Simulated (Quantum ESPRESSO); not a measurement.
Consider CaF2 (Fluorite, Fm-3m).

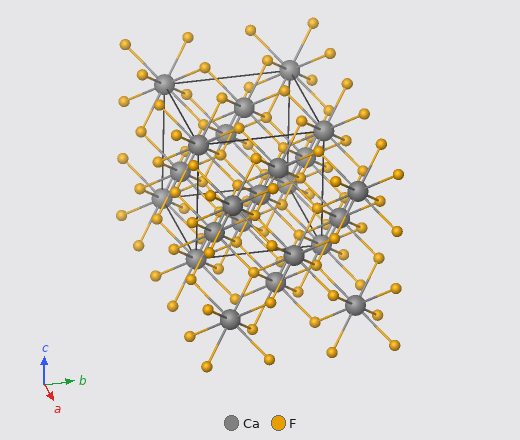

The structure (calcium grey, fluorine orange). 2×1×1 conventional cells are drawn. Some periodic images of atoms are drawn too.

```cif
data_structure
_symmetry_space_group_name_H-M 'P 1'
_symmetry_Int_Tables_number 1
_cell_length_a 3.8622
_cell_length_b 3.8622
_cell_length_c 3.8622
_cell_angle_alpha 60.000
_cell_angle_beta 60.000
_cell_angle_gamma 60.000
_cell_volume 40.74
loop_
_atom_site_label
_atom_site_type_symbol
_atom_site_fract_x
_atom_site_fract_y
_atom_site_fract_z
_atom_site_occupancy
Ca1 Ca 0.00000 0.00000 0.00000 1
F2 F 0.75000 0.75000 0.75000 1
F3 F 0.25000 0.25000 0.25000 1
```

Absorber: atom 2, with 4 Ca at 2.37 Å (tetrahedral, site symmetry -43m). Method: Quantum ESPRESSO XSpectra, PBE, full core hole (charged cell), 12-atom cell with 5.5 Å between holes, 4×4×4 k points, dipole transitions, Lorentzian half width 0.3 eV up to 4 eV, rising linearly to 2.5 eV at 25 eV (counted from xe0, 3.2 eV below the zero used here).

Where do the maxima of the F K edge fall?

Main maxima up to 24 eV above the zero (height): 1.4 eV (2.09), 3.4 eV (1.96) and 7.4 eV (1.24). A K edge sees empty p states on the absorber. The total-energy difference plus the lowest empty eigenvalue puts the zero at 696.02 eV. One term is added: -9.97 eV, since the hole is spin-paired here and a spin-polarised one costs that much less in the free atom (computed apart). The photon energy is then 686.05 eV. The functional and the charged cell's background leave an error of a few eV in such absolute values.

The F K spectrum (energy from the lowest empty level; intensity scaled to a mean of 1 over the first 20 eV; the points at xe0, where the cut of filled states can leave a spike, are interpolated):

| E (eV) | intensity |
| --- | --- |
| -2.0 | 0.05 |
| -0.5 | 0.11 |
| 1.0 | 1.13 |
| 2.5 | 1.30 |
| 4.0 | 1.38 |
| 5.5 | 0.78 |
| 7.0 | 1.15 |
| 8.5 | 1.10 |
| 10.0 | 1.08 |
| 11.5 | 0.92 |
| 13.0 | 0.84 |
| 14.5 | 0.82 |
| 16.0 | 0.82 |
| 17.5 | 0.84 |
| 19.0 | 0.76 |
| 20.5 | 0.66 |
| 22.0 | 0.62 |
| 23.5 | 0.65 |
| 25.0 | 0.76 |
| 26.5 | 0.88 |
| 28.0 | 0.94 |
| 29.5 | 0.92 |
| 31.0 | 0.85 |

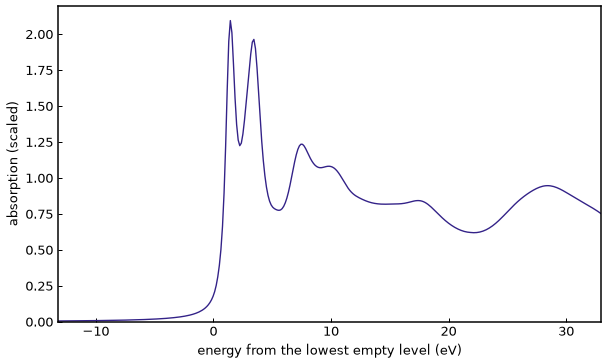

The F K edge.

The holes are only 5.5 Å apart, so the shape is probably not converged with cell size; no larger cell was run here. The structure is a published determination, not relaxed.

Measured cost of the runs behind these results (PBE, CaF2, cutoff 57 Ry), on shared hosts:

| program | run | atoms | k-mesh | core hole | hardware | wall time |
| --- | --- | --- | --- | --- | --- | --- |
| Quantum ESPRESSO's pw.x | SCF | 3 | 8×8×8 | – | 4 MPI ranks of Arm Neoverse V1 | 10 s |
| Quantum ESPRESSO's pw.x | SCF | 12 | 4×4×4 | FCH | 4 MPI ranks of Arm Neoverse V1 | 50 s |
| Quantum ESPRESSO's xspectra.x | a stored spectrum broadened anew | 12 | 4×4×4 | FCH | 1 thread of Arm Neoverse V1 | 1.2 s |

Each time is that of one step. Some steps read the files of earlier runs, which need not all be listed here.

[Banner, clock and machine lines of the logs are left out without a mark of their own.]

[Logs are printed without paths, hosts, clocks, repeated set-up lines and the standing remarks that a program may print on its own settings, such as how far it seeks lower states.]

[Hosts, paths, dates, database ids (printed as entryN), source tags and the programs' standing remarks are cut or masked in the printed files.]

[Lists of maxima count a maximum above −3 eV only where it reaches 4 % of the highest in the window and stands out from its surroundings by 2 % of it (1.5 % where it reaches 55 %); shoulders and weaker maxima are passed over, and of the rest the first, up to two pre-edge ones and the few strongest are named.]

[This study's Quantum ESPRESSO runs used version 7.5.]
